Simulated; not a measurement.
# Thermal expansion of CdS

Greenockite (CdS) in the hexagonal space group P6₃mc, with a = 4.074 Å and c = 6.639 Å. Computed with LDA phonons from the program in the quasi-harmonic approximation.

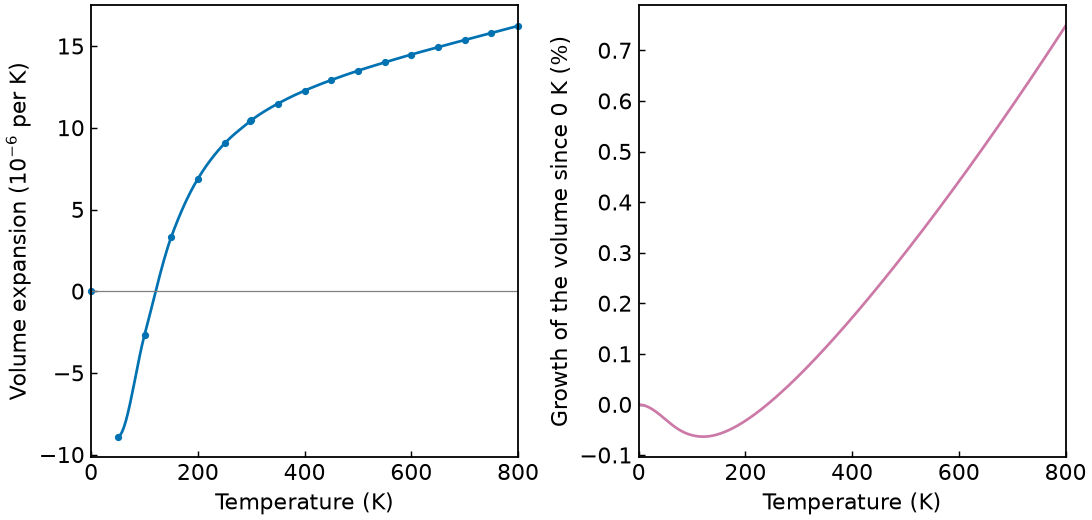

At 300 K the volume grows by 10.5 × 10⁻⁶ per kelvin. Below about 120 K the coefficient is negative: there the crystal contracts as it warms. From 0 to 800 K the volume grows by 0.75 % in all. These are quasi-harmonic values: phonons at several cell sizes and shapes, no other anharmonic effects.

The run (DFPT phonons and thermal expansion, LDA, CdS, 4 atoms, k-mesh 9×9×4, cutoff 487.2 eV, q-mesh 3×3×2) took 1.8 min on 1 × NVIDIA GB200 (shared by up to 2 runs) with 18 threads of Arm Neoverse V2, shared host.
